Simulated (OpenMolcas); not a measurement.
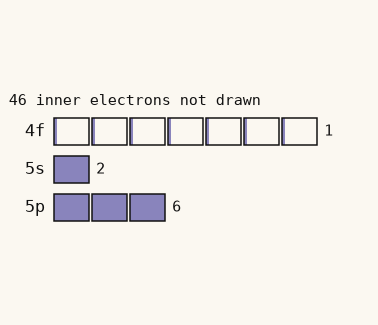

Figure 1. The outer shells of the leading configuration of the lowest level: a box for each of the 2l + 1 orbitals, shaded by the share of the shell that is filled, with the electron count at the right.

## Ce³⁺: multiconfigurational calculation

System: Ce³⁺, among 8 point charges of −1 e at 2.55 Å, cube (Oh), whose field is part of the energies.
Method: state-averaged CASSCF, active space 1 electron in the shell 4f, basis ANO-RCC-VDZP, DKH2 scalar Hamiltonian, spin-orbit coupling by RASSI with atomic mean-field integrals (OpenMolcas).

## Input file
```
&GATEWAY
Coord
1

Ce 0.0 0.0 0.0
Basis=ANO-RCC-VDZP
Group=XYZ
NoMove
AngMom=0.0 0.0 0.0
AMFI
XField
4 Angstrom 0
1.472243 1.472243 1.472243 -1.000000
1.472243 1.472243 -1.472243 -1.000000
1.472243 -1.472243 1.472243 -1.000000
1.472243 -1.472243 -1.472243 -1.000000
&SEWARD
&RASSCF
FileOrb=start.orb
Symmetry=2
Spin=2
nActEl=1 0 0
Inactive=15 12
Ras2=0 7
CIRoot=7 7 1
SDav=7
CIMx=300
Iter=120 100
PrWF=0.3
OrbListing=Nothing
MaxOrb=0
>>> COPY $Project.JobIph JOB001
&RASSI
NrOfJobIphs=1 7
1 2 3 4 5 6 7
IphNames
JOB001
EJob
SpinOrbit
DIPRint=1.0
SOCoupling=1000.0
Subsets=2
Property=9
'ANGMOM' 1 'ANGMOM' 2 'ANGMOM' 3 'MLTPL  1' 1 'MLTPL  1' 2 'MLTPL  1' 3
'AMFI' 1 'AMFI' 2 'AMFI' 3
SOProperty=3
'ANGMOM' 1 'ANGMOM' 2 'ANGMOM' 3
```

The file start.orb holds starting orbitals from an earlier step. A driver script formed the levels outside the program, from RASSI's spin-orbit matrix and the active-space energies, averaged over the components of each term or state.

Hardware: 1 thread of Intel Xeon (Emerald Rapids), 12 GiB of memory available, shared host.

Command:
```bash
OMP_NUM_THREADS=1 MOLCAS_MEM=2252 MOLCAS_PROJECT=a pymolcas a.inp > a.log  # once for each step of the input, in one work folder
```

## Log (extracts)
```
--- SEWARD ---
Basis set label: CE.ANO-RCC...7S6P4D2F1G.

      Electronic valence basis set:
      ------------------
      Associated Effective Charge  58.000000 au
      Associated Actual Charge     58.000000 au
      Nuclear Model: Point charge

      Shell  nPrim  nBasis  Cartesian Spherical Contaminant
         s      25       7        X
         p      22       6        X
         d      15       4                 X
         f      11       2                 X
         g       4       1                 X
                  Relativistic Douglas-Kroll-Hess integrals:
                    - DKH order of Hamiltonian: 2
                    - DKH order of Properties : 0
                  Atomic mean-field integrals
--- RASSCF ---
Wave function specifications:
      -----------------------------

      Number of closed shell electrons          54
      Number of electrons in active shells       1
      Max number of holes in RAS1 space          0
      Max nr of electrons in RAS3 space          0
      Number of inactive orbitals               27
      Number of active orbitals                  7
      Number of secondary orbitals              34
      Spin quantum number                      0.5
      State symmetry                             2
Orbital specifications:
      -----------------------

      Symmetry species                           1   2
                                                ag  au
      Frozen orbitals                            0   0
      Inactive orbitals                         15  12
      Active orbitals                            0   7
      RAS1 orbitals                              0   0
      RAS2 orbitals                              0   7
      RAS3 orbitals                              0   0
      Secondary orbitals                        21  13
      Deleted orbitals                           0   0
      Number of basis functions                 36  32
      Number of CSFs                             7
      Number of root(s) required                 7
      Iter CI   SX   CI       RASSCF       Energy    max ROT     max BLB   max BLB  Level Ln srch  Step   QN
          iter iter root      energy       change     param      element    value   shift minimum  type update
 Nr of preliminary CI iterations:   1
      Total energies have been shifted. Add                -8000.00 au
        1   1    7    0  -857.00867259    0.00E+00  -6.81E-02   11  24 2 -9.40E-02*  0.48   0.00    SX    NO
        2   1    6    0  -857.02872659   -2.01E-02* -5.48E-03   12  25 1  2.61E-02*  0.58   0.00    SX    NO
        3   1    6    0  -857.02983535   -1.11E-03*  2.60E-03   11  21 2  9.72E-03*  0.57   0.00    SX    NO
        4   1    6    0  -857.02996005   -1.25E-04*  1.01E-03   11  21 2  3.71E-03*  0.57   0.00    SX    NO
        5   1    5    0  -857.02998011   -2.01E-05*  7.28E-04   11  21 2  1.57E-03*  0.57   1.72    LS   YES
        6   1    5    0  -857.02998439   -4.28E-06* -1.02E-04   13  26 1 -4.72E-04*  0.57   1.00    QN   YES
        7   1    4    0  -857.02998473   -3.41E-07*  8.91E-05   12  16 2 -1.92E-04*  0.57   1.33    QN   YES
        8   1    4    0  -857.02998481   -7.86E-08* -3.29E-05   12  16 2 -5.89E-05   0.57   1.25    QN   YES
        9   1    4    0  -857.02998482   -9.27E-09   7.63E-06   12  25 1  1.96E-05   0.57   1.25    QN   YES
      Convergence after  9 iterations
       10   1    4    0  -857.02998482   -9.79E-10   7.63E-06   12  25 2 -5.37E-06   0.57   1.25    QN   YES
      Natural orbitals and occupation numbers for root  1
      sym 2:   0.000000   0.000000  -0.000000   0.000000   0.000000   0.000000   1.000000
      Natural orbitals and occupation numbers for root  2
      sym 2:   0.000000   0.000000   1.000000  -0.000000   0.000000   0.000000  -0.000000
      Natural orbitals and occupation numbers for root  3
      sym 2:   0.000000   0.000000   1.000000  -0.000000   0.000000   0.000000   0.000000
::    RASSCF root number  1 Total energy:  -8857.03068944
::    RASSCF root number  2 Total energy:  -8857.03068944
::    RASSCF root number  3 Total energy:  -8857.03068944
::    RASSCF root number  4 Total energy:  -8857.02999298
::    RASSCF root number  5 Total energy:  -8857.02999298
::    RASSCF root number  6 Total energy:  -8857.02999298
::    RASSCF root number  7 Total energy:  -8857.02784647
--- RASSI ---
SPIN-FREE ENERGIES:
  (Shifted by EMIN (a.u.) =      -8857.0306894437)

 SF State       Relative EMIN(au)   Rel lowest level(eV)    D:o, cm**(-1)      L_eff

     1             0.0000000000        0.0000000000              0.0000         3.0
     2             0.0000000000        0.0000000000              0.0000         3.0
     3             0.0000000000        0.0000000000              0.0000         3.0
     4             0.0006964657        0.0189517978            152.8566         3.0
     5             0.0006964657        0.0189517978            152.8566         3.0
     6             0.0006964657        0.0189517978            152.8566         3.0
     7             0.0028429690        0.0773611284            623.9596         3.0
     Dipole printing threshold changed to   1.00000000E+00
Eigenvalues of complex Hamiltonian:
   -----------------------------------
  (Shifted by EMIN (a.u.) =      -8857.0306894437)

 SO State       Relative EMIN(au)   Rel lowest level(eV)    D:o, cm**(-1)     J-value

     1            -0.0060658857        0.0000000007              0.0000         2.2
     2            -0.0060658857        0.0000000007              0.0000         2.2
     3            -0.0060658857        0.0000000000              0.0000         1.7
     4            -0.0060658857        0.0000000000              0.0000         1.7
     5            -0.0048196773        0.0339110593            273.5111         2.0
     6            -0.0048196773        0.0339110593            273.5111         2.0
     7             0.0047216922        0.2935449488           2367.5997         2.8
     8             0.0047216922        0.2935449488           2367.5997         2.8
     9             0.0051906822        0.3063068176           2470.5311         2.6
    10             0.0051906822        0.3063068176           2470.5311         2.6
    11             0.0051906822        0.3063068183           2470.5311         2.9
    12             0.0051906822        0.3063068183           2470.5311         2.9
    13             0.0067807584        0.3495749964           2819.5125         2.8
    14             0.0067807584        0.3495749964           2819.5125         2.8
Weights of the five most important spin-orbit-free states for each spin-orbit state.

 SO State  Total energy (au)           Spin-free states, spin, and weights
 -------------------------------------------------------------------------------------------------------
    1        -0.006066       3 0.5  0.3392    2 0.5  0.3307    6 0.5  0.1974    4 0.5  0.0737    5 0.5  0.0581
    2        -0.006066       3 0.5  0.3376    2 0.5  0.3325    6 0.5  0.1976    4 0.5  0.0734    5 0.5  0.0582
    3        -0.006066       1 0.5  0.4464    5 0.5  0.1618    4 0.5  0.1450    2 0.5  0.1146    3 0.5  0.1099
    4        -0.006066       1 0.5  0.4464    5 0.5  0.1608    4 0.5  0.1468    2 0.5  0.1167    3 0.5  0.1078
    5        -0.004820       7 0.5  0.3395    5 0.5  0.2202    4 0.5  0.2202    6 0.5  0.2202    2 0.5  0.0000
    6        -0.004820       7 0.5  0.3395    5 0.5  0.2202    4 0.5  0.2202    6 0.5  0.2202    2 0.5  0.0000
    7         0.004722       1 0.5  0.3333    2 0.5  0.3333    3 0.5  0.3333    5 0.5  0.0000    6 0.5  0.0000
    8         0.004722       1 0.5  0.3333    2 0.5  0.3333    3 0.5  0.3333    5 0.5  0.0000    6 0.5  0.0000
    9         0.005191       6 0.5  0.4023    3 0.5  0.1663    2 0.5  0.1625    4 0.5  0.1486    5 0.5  0.1199
   10         0.005191       6 0.5  0.4020    3 0.5  0.1654    2 0.5  0.1633    4 0.5  0.1509    5 0.5  0.1180
   11         0.005191       5 0.5  0.3294    4 0.5  0.2967    1 0.5  0.2190    2 0.5  0.0561    3 0.5  0.0540
   12         0.005191       5 0.5  0.3272    4 0.5  0.2982    1 0.5  0.2190    2 0.5  0.0570    3 0.5  0.0531
```

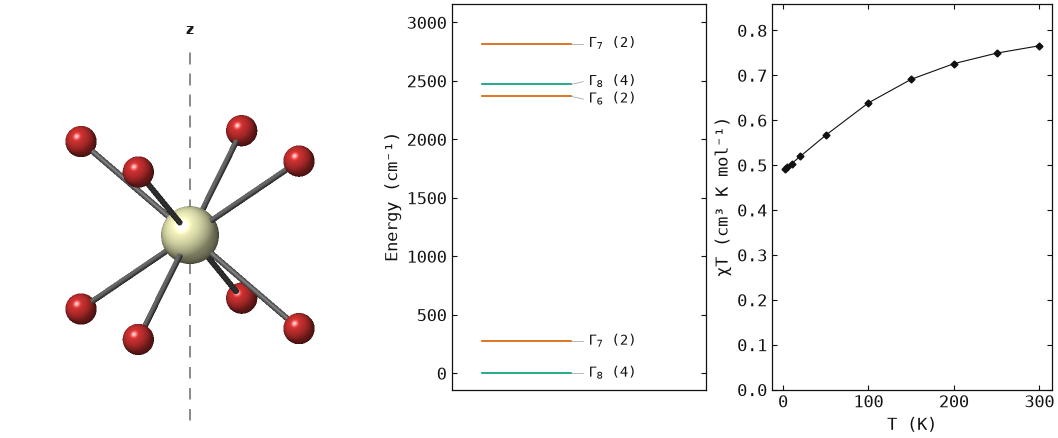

Figure 2. Ce³⁺ (4f) among 8 point charges of −1 e at 2.55 Å, arranged as: cube (Oh), with its levels and susceptibility. Labels give the representation in O, Td, D4 or D3 as the site allows (double group for half-integer spin) where it could be assigned and, in brackets, the degeneracy; spin-free states, where drawn, share the zero of the spin-orbit levels. Powder susceptibility by Van Vleck's formula. The ground level is Γ₈, 4-fold degenerate, 100 % from states of spin multiplicity 2, effective J = 2.50, with |mJ| = 1/2 the largest share (50 %). The next level lies at 274 cm⁻¹ (Γ₇). The lowest J multiplet spreads over 274 cm⁻¹. χT is 0.491 cm³ K mol⁻¹ at 2 K and 0.766 at 300 K, an effective moment of 2.48 μB.

## Key numbers

- outcome: converged
- energy of the lowest spin-free term: −8857.03069 hartree
- energy of the lowest spin-orbit level: −8857.03676 hartree
- largest spread among components of a term: 0.0 cm⁻¹
- wall time: 1.9 s

## Remarks

Caveats: point charges have no covalency.
